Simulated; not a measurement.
## Geometry relaxation of Hf$_{20}$N$_{19}$O$_{8}$ (part 1 of 3)

System: Hf$_{20}$N$_{19}$O$_{8}$ (defect cell, 47 atoms in the cell).
Method: DFT PBE, scalar-relativistic, plane waves, PAW, spin-polarised.

The structure derives from a Materials Project entry.

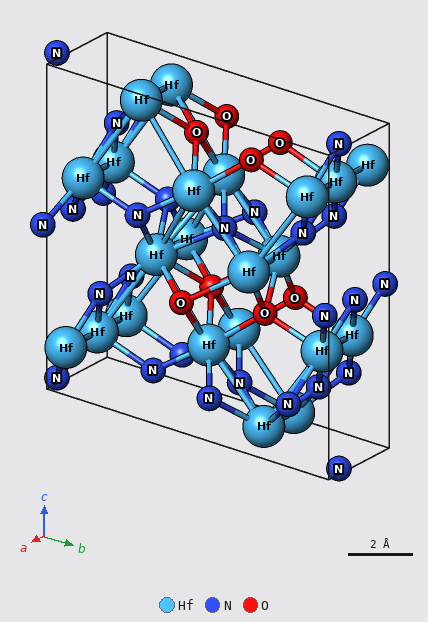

Figure 1. The input geometry (ball-and-stick view of the cell of the calculation, seen slightly off an axis). An atom can appear more than once, as a periodic image.

**Input file**
```yaml
crystal:
  lattice:
    - [0.0, -6.138284, 0.0]
    - [2.680269, 1.534571, 8.822701]
    - [-10.359552, 0.0, 0.0]
  atoms:
    - { symbol: Hf, position: [0.0196489368, 0.0721409901, 0.1496522924], spin: 0.5 }
    - { symbol: Hf, position: [0.269992, 0.079969, 0.649314] }
    - { symbol: Hf, position: [0.5309416581, 0.0790835268, 0.1516761519], spin: 0.5 }
    - { symbol: Hf, position: [0.769992, 0.079969, 0.649314] }
    - { symbol: Hf, position: [0.1741548547, 0.6991921457, 0.0420162731] }
    - { symbol: Hf, position: [0.425105, 0.70042, 0.548698] }
    - { symbol: Hf, position: [0.675105, 0.70042, 0.048698] }
    - { symbol: Hf, position: [0.925105, 0.70042, 0.548698] }
    - { symbol: Hf, position: [0.074474, 0.297895, 0.4553] }
    - { symbol: Hf, position: [0.3246546424, 0.2977174345, 0.9538658116] }
    - { symbol: Hf, position: [0.574474, 0.297895, 0.4553] }
    - { symbol: Hf, position: [0.824474, 0.297895, 0.9553] }
    - { symbol: Hf, position: [0.229642, 0.918568, 0.347073] }
    - { symbol: Hf, position: [0.4865300898, 0.9149531368, 0.8435160502], spin: 0.5 }
    - { symbol: Hf, position: [0.729642, 0.918569, 0.347074] }
    - { symbol: Hf, position: [0.9871105191, 0.9210250293, 0.8479526782], spin: 0.5 }
    - { symbol: Hf, position: [0.123436, 0.493744, 0.236312] }
    - { symbol: Hf, position: [0.373436, 0.493744, 0.736313] }
    - { symbol: Hf, position: [0.623436, 0.493743, 0.236312] }
    - { symbol: Hf, position: [0.873436, 0.493743, 0.736312] }
    - { symbol: "N", position: [0.496341, 0.985364, 0.501036] }
    - { symbol: "N", position: [0.743966159, 0.9815498624, 0.0045425408] }
    - { symbol: "N", position: [0.996341, 0.985364, 0.501035] }
    - { symbol: "N", position: [0.0398788297, 0.1458380499, 0.8105464548] }
    - { symbol: "N", position: [0.5339945267, 0.1482006238, 0.8148094222] }
    - { symbol: "N", position: [0.2836471112, 0.1471397958, 0.3181249732] }
    - { symbol: "N", position: [0.785978, 0.143911, 0.312371] }
    - { symbol: "N", position: [0.2058984213, 0.8497967432, 0.6930921772] }
    - { symbol: "N", position: [0.711996, 0.847984, 0.690033] }
    - { symbol: "N", position: [0.4614495962, 0.8490552785, 0.1914033862] }
    - { symbol: "N", position: [0.964683155, 0.8496541135, 0.1867535492] }
    - { symbol: "N", position: [0.138255, 0.55302, 0.61467] }
    - { symbol: "N", position: [0.638255, 0.553021, 0.61467] }
    - { symbol: "N", position: [0.388255, 0.55302, 0.11467] }
    - { symbol: "N", position: [0.888255, 0.553021, 0.11467] }
    - { symbol: "N", position: [0.0690174998, 0.2813317569, 0.0926977145] }
    - { symbol: "N", position: [0.320909, 0.283636, 0.596756] }
    - { symbol: "N", position: [0.5779329668, 0.2874406777, 0.0959277172] }
    - { symbol: "N", position: [0.820909, 0.283635, 0.596756] }
    - { symbol: O, position: [0.176345, 0.70538, 0.398337] }
    - { symbol: O, position: [0.4220486981, 0.7043195063, 0.8993019258] }
    - { symbol: O, position: [0.676345, 0.70538, 0.398337] }
    - { symbol: O, position: [0.9196273746, 0.7085543637, 0.8961141781] }
    - { symbol: O, position: [0.112045, 0.44818, 0.87787] }
    - { symbol: O, position: [0.612045, 0.44818, 0.87787] }
    - { symbol: O, position: [0.362045, 0.44818, 0.37787] }
    - { symbol: O, position: [0.862045, 0.44818, 0.37787] }
magnetization:
  spin_polarized: true
basis:
  ecutwfc: 420
  fft_grid_basis: typed
kpoints:
  mp_grid: { grid: [2, 2, 1] }
hamiltonian:
  xc: pbe
  pseudopotentials: { kind: paw }
scf:
  occupations: { method: gaussian, width: 0.05 }
output:
  forces: true
  stress: false
  eigenvalues: false
  bader: false
  write_density: false
  volumetric_format: npy
  populations: true
relax:
  adjacent_minimum: "off"
  max_steps: 30
  f_tol: 0.05
```

Command:
```bash
dft run input.yaml --threads 4 --pin off --max-ram 10240MiB --backend cpu --events-out ev --progress --plain --runs-dir out
```

**What the program printed**
```
settings of this run that can trade accuracy for cost: output.eigenvalues: false. Do not mix this run's numbers with those of runs without the same settings; the input reference describes each key
Engine: dft, x86_64-unknown-linux-gnu
Pseudopotentials: kind: paw
Pseudopotential: Hf, paw, valence charge 26, recommended cutoff 420 eV (normal), Hf.paw
Pseudopotential: N, paw, valence charge 5, recommended cutoff 420 eV (normal), N.paw
Pseudopotential: O, paw, valence charge 6, recommended cutoff 420 eV (normal), O.paw
Functional definition: PBE
  parameter kappa = 0.804
  parameter beta = 0.06672455060314922
  exchange = pbe_x(kappa = kappa, mu = beta*pi^2/3)
  correlation = pbe_c(beta = beta)
Crystal: 47 atoms, lattice volume = 561.034 Å³
Basis set: ecut = 420 eV, 10957 PW (Γ), exchange–correlation on 90×128×144 points (8 copies of the dense FFT grid, shifted against one another)
Bands: 399, of which v1, the nominal top of the filled ones, is band 332 counted from 1 (331 counted from 0)
Symmetry: 1 space group operations
Space group: P1 (ITA 1), of the structure as read, at distance tolerance 8.2e-5 Å
Magnetic group: BNS 1.1 (UNI 1), of the structure as read, at distance tolerance 8.2e-5 Å
k-points: 4
Non-local potential: Hf, projectors of the file, l = 0: 3, l = 1: 2, l = 2: 2, l = 3: 3
Non-local potential: N, projectors of the file, l = 0: 2, l = 1: 2, l = 2: 1
Non-local potential: O, projectors of the file, l = 0: 2, l = 1: 2, l = 2: 1
PAW form: soft (Blöchl's): semilocal exchange-correlation on the pseudo side does not see the compensation charge
PAW one-centre angular grid: Hf, 590 points (default); XC on 64 Gauss nodes
PAW one-centre angular grid: N, 110 points (default); XC on 64 Gauss nodes
PAW one-centre angular grid: O, 110 points (default); XC on 64 Gauss nodes
Initial density: superposition of atomic densities (chi_scale 0.1, normalization cell, long waves 1 % of neutral atoms (reshape's long-wave potential 1.01 eV rms, cloud 2.46 Å wide))
Starting moments: Σ|m| = 2 μB on 4 of 47 sites
Initial wavefunctions: pseudopotential atomic-orbital guess
Functional: x = pbe(κ = 0.804, μ = 0.2195149727645171), c = pbe(β = 0.06672455060314922)
SCF iter   1: F=—  HF=-326376.152556 eV  |F-HF|=—  |Δ(HF+E_count)|=         —  Δρ=7.74e-2 (↑7.65e-2 ↓7.74e-2)  dr2=3.80e2  dr2_m=3.82e-2  M=1.299 μB ∫|m|=1.470 μB  β_m=0.30  ethr=3.10e-3  ⟨swp⟩=5.0  Hψ=9334  notcnv=0  defer=247
Mixer restart at iter 1: flushing history
preconditioner: auto → Kerker (q_TF=auto, 2.805 Å⁻¹)  [metal: Δε(μ)=0.013 eV  Ē_g=18.027 eV  σ=0.050 eV  W_gap=0.14  n_scr=222 (ndim 8)  ℏωp=39.1 eV  f_vac=0.000  D(μ)=23.31/eV (n_scr^D=188)]
spin=Collinear: Kerker preconditioning applied to the charge; magnetization (m = ρ↑ − ρ↓) channel mixes plain (no charge-response kernel on spin).
SCF iter   2: F=—  HF=-326354.399459 eV  |F-HF|=—  |Δ(HF+E_count)|=    2.18e1  Δρ=3.22e-2 (↑3.09e-2 ↓3.22e-2)  dr2=1.05e2  dr2_m=3.12e-2  M=0.993 μB ∫|m|=1.172 μB  β_m=0.37  ethr=3.10e-3  ⟨swp⟩=2.0  Hψ=5756  notcnv=0  defer=468
preconditioner: auto → Resta (q_TF=auto, 2.805 Å⁻¹)  ε∞=5.8  [insulator: Δε(μ)=0.149 eV  Ē_g=17.828 eV  σ=0.050 eV  W_gap=0.96  n_scr=222 (ndim 8)  ℏωp=39.1 eV  f_vac=0.000  D(μ)=1.71/eV (n_scr^D=4)  ε∞_Penn≈5.8]
spin=Collinear: Resta preconditioning applied to the charge; magnetization (m = ρ↑ − ρ↓) channel mixes plain (no charge-response kernel on spin).
SCF iter   3: F=—  HF=-326342.718113 eV  |F-HF|=—  |Δ(HF+E_count)|=    1.17e1  Δρ=1.93e-2 (↑1.82e-2 ↓1.93e-2)  dr2=3.77e1  dr2_m=2.00e-2  M=0.484 μB ∫|m|=0.711 μB  β_m=0.49  ethr=3.10e-3  ⟨swp⟩=2.1  Hψ=4105  notcnv=0  defer=492
SCF iter   4: F=—  HF=-326336.199531 eV  |F-HF|=—  |Δ(HF+E_count)|=    6.52e0  Δρ=8.50e-3 (↑8.40e-3 ↓8.50e-3)  dr2=3.61e0  dr2_m=4.47e-3  M=0.479 μB ∫|m|=0.551 μB  β_m=0.54  ethr=3.10e-3  ⟨swp⟩=2.9  Hψ=4886  notcnv=0  defer=479
SCF iter   5: F=—  HF=-326335.810096 eV  |F-HF|=—  |Δ(HF+E_count)|=   3.89e-1  Δρ=4.91e-3 (↑4.90e-3 ↓4.91e-3)  dr2=9.99e-1  dr2_m=9.29e-4  M=0.381 μB ∫|m|=0.436 μB  β_m=0.75  ethr=5.44e-4  ⟨swp⟩=2.8  Hψ=5041  notcnv=0  defer=476
SCF iter   6: F=—  HF=-326335.673257 eV  |F-HF|=—  |Δ(HF+E_count)|=   1.37e-1  Δρ=2.53e-3 (↑2.53e-3 ↓2.47e-3)  dr2=2.07e-1  dr2_m=5.49e-4  M=0.425 μB ∫|m|=0.458 μB  β_m=0.67  ethr=1.51e-4  ⟨swp⟩=2.5  Hψ=5583  notcnv=0  defer=476
SCF iter   7: F=—  HF=-326335.659298 eV  |F-HF|=—  |Δ(HF+E_count)|=         —  Δρ=1.03e-3 (↑1.03e-3 ↓7.42e-4)  dr2=3.72e-2  dr2_m=6.06e-4  M=0.481 μB ∫|m|=0.517 μB  β_m=0.67  ethr=3.12e-5  ⟨swp⟩=2.0  Hψ=5503  notcnv=0  defer=476
SCF iter   8: F=—  HF=-326335.668285 eV  |F-HF|=—  |Δ(HF+E_count)|=   8.99e-3  Δρ=5.03e-4 (↑5.03e-4 ↓4.45e-4)  dr2=4.19e-3  dr2_m=1.61e-4  M=0.496 μB ∫|m|=0.538 μB  β_m=0.81  ethr=5.61e-6  ⟨swp⟩=2.0  Hψ=5807  notcnv=0  defer=476
SCF iter   9: F=—  HF=-326335.670745 eV  |F-HF|=—  |Δ(HF+E_count)|=   2.46e-3  Δρ=3.29e-4 (↑3.29e-4 ↓2.76e-4)  dr2=2.45e-3  dr2_m=7.80e-5  M=0.531 μB ∫|m|=0.579 μB  β_m=0.67  ethr=6.32e-7  ⟨swp⟩=2.0  Hψ=5847  notcnv=0  defer=476
SCF iter  10: F=—  HF=-326335.669814 eV  |F-HF|=—  |Δ(HF+E_count)|=   9.31e-4  Δρ=1.03e-4 (↑1.03e-4 ↓8.26e-5)  dr2=1.32e-4  dr2_m=2.10e-5  M=0.544 μB ∫|m|=0.595 μB  β_m=0.76  ethr=3.69e-7  ⟨swp⟩=2.0  Hψ=5830  notcnv=0  defer=476
SCF iter  11: F=—  HF=-326335.669907 eV  |F-HF|=—  |Δ(HF+E_count)|=   9.32e-5  Δρ=5.37e-5 (↑5.37e-5 ↓4.87e-5)  dr2=4.26e-5  dr2_m=5.91e-6  M=0.555 μB ∫|m|=0.610 μB  β_m=0.84  ethr=1.99e-8  ⟨swp⟩=2.0  Hψ=5743  notcnv=0  defer=476
SCF iter  12: F=—  HF=-326335.669927 eV  |F-HF|=—  |Δ(HF+E_count)|=   2.03e-5  Δρ=3.69e-5 (↑3.69e-5 ↓3.07e-5)  dr2=1.69e-5  dr2_m=2.40e-6  M=0.564 μB ∫|m|=0.620 μB  β_m=0.84  ethr=6.43e-9  ⟨swp⟩=2.0  Hψ=5831  notcnv=0  defer=476
SCF iter  13: F=—  HF=-326335.669931 eV  |F-HF|=—  |Δ(HF+E_count)|=   3.61e-6  Δρ=1.85e-5 (↑1.85e-5 ↓1.31e-5)  dr2=5.05e-6  dr2_m=6.26e-7  M=0.569 μB ∫|m|=0.626 μB  β_m=0.85  ethr=2.55e-9  ⟨swp⟩=2.0  Hψ=10148  notcnv=0
SCF iter  14: F=-326335.669932 eV  HF=-326335.669932 eV  |F-HF|=1.61e-7  |Δ(HF+E_count)|=   1.62e-6  Δρ=6.27e-6 (↑6.27e-6 ↓5.40e-6)  dr2=3.84e-7  dr2_m=9.52e-8  M=0.572 μB ∫|m|=0.630 μB  ethr=7.62e-10  ⟨swp⟩=3.2  Hψ=8161  notcnv=0
SCF 1 converged in 14 iterations: F = -326335.669932 eV  dr2 = 3.84e-7
  greatest PAW one-centre occupation: 0.999 electrons in one spin orbital (limit 2), on the Hf atom at site 19 (counted from 0), in its partial waves of l = 0
relax step   1: F+E_penalty+E_count = -326335.66993210 eV  Δ(F+E_penalty+E_count) = +0.000e0 eV  max|allowed force component| = 1.596e0 eV/Å  Δτ_max = 0.0000 Å  (14 SCF iters, dr2 threshold 6.25e-5 eV, accepted)
Initial density: handed on by an earlier stage of this run
Starting moments: Σ|m| = 2 μB on 4 of 47 sites; this step starts from the density that it was given
Initial wavefunctions: those handed on with the density
iter 1 solved again at ethr=1.05e-4 eV; its pass at ethr=3.10e-3 eV (dr2=6.95e-1 eV) is discarded
SCF iter   1: F=—  HF=-326336.019600 eV  |F-HF|=—  |Δ(HF+E_count)|=         —  Δρ=6.01e-3 (↑6.01e-3 ↓5.99e-3)  dr2=6.87e-1  dr2_m=2.57e-2  M=0.445 μB ∫|m|=0.521 μB  β_m=0.30  ethr=1.05e-4  ⟨swp⟩=1.2  Hψ=9249  notcnv=0  defer=479
preconditioner: auto → Kerker (q_TF=auto, 2.805 Å⁻¹)  [metal: Δε(μ)=0.031 eV  Ē_g=17.648 eV  σ=0.050 eV  W_gap=0.34  n_scr=222 (ndim 8)  ℏωp=39.1 eV  f_vac=0.007  D(μ)=15.05/eV (n_scr^D=104)]
spin=Collinear: Kerker preconditioning applied to the charge; magnetization (m = ρ↑ − ρ↓) channel mixes plain (no charge-response kernel on spin).
SCF iter   2: F=—  HF=-326335.966072 eV  |F-HF|=—  |Δ(HF+E_count)|=   5.35e-2  Δρ=4.34e-3 (↑4.34e-3 ↓4.32e-3)  dr2=4.16e-1  dr2_m=1.37e-2  M=0.442 μB ∫|m|=0.512 μB  β_m=0.65  ethr=1.04e-4  ⟨swp⟩=1.5  Hψ=3198  notcnv=0  defer=479
SCF iter   3: F=—  HF=-326335.894568 eV  |F-HF|=—  |Δ(HF+E_count)|=   7.15e-2  Δρ=6.79e-4 (↑6.61e-4 ↓6.79e-4)  dr2=4.42e-2  dr2_m=4.71e-5  M=0.431 μB ∫|m|=0.488 μB  β_m=0.67  ethr=6.28e-5  ⟨swp⟩=2.0  Hψ=5669  notcnv=0  defer=479
SCF iter   4: F=—  HF=-326335.889359 eV  |F-HF|=—  |Δ(HF+E_count)|=   5.21e-3  Δρ=4.84e-4 (↑4.45e-4 ↓4.84e-4)  dr2=1.27e-2  dr2_m=8.26e-5  M=0.427 μB ∫|m|=0.480 μB  β_m=0.80  ethr=6.67e-6  ⟨swp⟩=2.0  Hψ=4752  notcnv=0  defer=479
SCF iter   5: F=—  HF=-326335.888121 eV  |F-HF|=—  |Δ(HF+E_count)|=   1.24e-3  Δρ=2.33e-4 (↑2.16e-4 ↓2.33e-4)  dr2=3.67e-3  dr2_m=6.80e-6  M=0.420 μB ∫|m|=0.470 μB  β_m=0.67  ethr=1.91e-6  ⟨swp⟩=2.0  Hψ=5432  notcnv=0  defer=479
SCF iter   6: F=—  HF=-326335.886551 eV  |F-HF|=—  |Δ(HF+E_count)|=   1.57e-3  Δρ=1.24e-4 (↑1.21e-4 ↓1.24e-4)  dr2=1.12e-3  dr2_m=2.35e-6  M=0.416 μB ∫|m|=0.465 μB  β_m=0.83  ethr=5.53e-7  ⟨swp⟩=2.1  Hψ=5955  notcnv=0  defer=478
SCF iter   7: F=—  HF=-326335.886721 eV  |F-HF|=—  |Δ(HF+E_count)|=   1.70e-4  Δρ=8.46e-5 (↑8.46e-5 ↓7.36e-5)  dr2=3.83e-4  dr2_m=7.96e-7  M=0.410 μB ∫|m|=0.458 μB  β_m=0.91  ethr=1.69e-7  ⟨swp⟩=2.0  Hψ=5823  notcnv=0  defer=478
SCF iter   8: F=—  HF=-326335.886810 eV  |F-HF|=—  |Δ(HF+E_count)|=   8.93e-5  Δρ=5.99e-5 (↑5.99e-5 ↓4.97e-5)  dr2=3.26e-4  dr2_m=4.61e-7  M=0.408 μB ∫|m|=0.455 μB  β_m=0.96  ethr=5.78e-8  ⟨swp⟩=2.0  Hψ=5313  notcnv=0  defer=478
SCF iter   9: F=—  HF=-326335.886795 eV  |F-HF|=—  |Δ(HF+E_count)|=   1.52e-5  Δρ=3.22e-5 (↑3.22e-5 ↓2.98e-5)  dr2=1.15e-4  dr2_m=1.11e-7  M=0.406 μB ∫|m|=0.453 μB  β_m=0.98  ethr=4.91e-8  ⟨swp⟩=2.0  Hψ=5212  notcnv=0  defer=478
SCF iter  10: F=-326335.886727 eV  HF=-326335.886795 eV  |F-HF|=6.80e-5  |Δ(HF+E_count)|=   3.81e-8  Δρ=3.01e-5 (↑2.92e-5 ↓3.01e-5)  dr2=4.92e-5  dr2_m=7.30e-8  M=0.403 μB ∫|m|=0.449 μB  ethr=1.51e-8  ⟨swp⟩=3.0  Hψ=11035  notcnv=0
SCF 2 converged in 10 iterations: F = -326335.886727 eV  dr2 = 4.92e-5
[... from here on the iterations of each SCF are left out, up to the last one ...]
relax step   2: F+E_penalty+E_count = -326335.88672701 eV  Δ(F+E_penalty+E_count) = -2.168e-1 eV  max|allowed force component| = 7.078e-1 eV/Å  Δτ_max = 0.1188 Å  (10 SCF iters, dr2 threshold 1.00e-4 eV, accepted)
preconditioner: auto → Kerker (q_TF=auto, 2.772 Å⁻¹)  [metal: Δε(μ)=0.025 eV  Ē_g=17.641 eV  σ=0.050 eV  W_gap=0.27  n_scr=206 (ndim 8)  ℏωp=39.1 eV  f_vac=0.007  D(μ)=13.12/eV (n_scr^D=74)]
spin=Collinear: Kerker preconditioning applied to the charge; magnetization (m = ρ↑ − ρ↓) channel mixes plain (no charge-response kernel on spin).
SCF 3 converged in 15 iterations: F = -326336.103040 eV  dr2 = 3.35e-7
relax step   3: F+E_penalty+E_count = -326336.10303986 eV  Δ(F+E_penalty+E_count) = -2.163e-1 eV  max|allowed force component| = 1.321e-1 eV/Å  Δτ_max = 0.0632 Å  (15 SCF iters, dr2 threshold 3.13e-5 eV, accepted)
preconditioner: auto → Kerker (q_TF=auto, 2.772 Å⁻¹)  [metal: Δε(μ)=0.014 eV  Ē_g=17.642 eV  σ=0.050 eV  W_gap=0.16  n_scr=206 (ndim 8)  ℏωp=39.1 eV  f_vac=0.007  D(μ)=13.34/eV (n_scr^D=74)]
spin=Collinear: Kerker preconditioning applied to the charge; magnetization (m = ρ↑ − ρ↓) channel mixes plain (no charge-response kernel on spin).
WARN: the starting moments were not kept: the SCF closed with an absolute magnetisation of 2.3e-4 μB, where they sum to 2 μB in size (4 sites). That is at most 0.1 of that sum. Measured as dr2_m measures the in/out step, that magnetisation stands 1.0e-9 eV from none, at or under the dr2_threshold of 1.0e-7 eV: it is no larger than a step whose dr2_m would equal this threshold. The system may hold no moment; this SCF shows only that its start led to no more than that. This SCF took its magnetisation from the state that an earlier stage of the run handed on, and the starting moments (crystal.atoms[].spin, magnetization.per_species, magnetization.initial_magnetization, or on a non-collinear deck that types none of these the spinor_matrix: blocks that start its atoms; where the total moment is fixed, keep their sum and leave initial_magnetization as it is) reach it only through that state. Under a hybrid functional, moments that its semilocal warm-up loses can be held through it (magnetization.spin_locking: {lock_spins: true, release_at_the_exchange_loop: true}, refused in a deck that types no crystal.atoms[].spin or magnetization.per_species, and beside md: or magnetic_configurations:, beside output.atomic_orbital_hamiltonian at one k-point under exchange of full range, and beside output.current_voltage). To try another start, change the starting moments or, where the run itself opened from a saved state (the deck's checkpoint.read, a session's seed or a resume), run it without that state.
SCF 4 converged in 19 iterations: F = -326336.110965 eV  dr2 = 3.55e-8
relax step   4: F+E_penalty+E_count = -326336.11096502 eV  Δ(F+E_penalty+E_count) = -7.925e-3 eV  max|allowed force component| = 6.147e-2 eV/Å  Δτ_max = 0.0210 Å  (19 SCF iters, accepted)
```

Timing: the run behind this (47 atoms in its input) took 5.2 min on 4 threads of Intel Xeon Platinum 8259CL (Skylake/Cascade Lake), with a peak memory of 4.4 GiB. The host was shared, and the program was a development build.
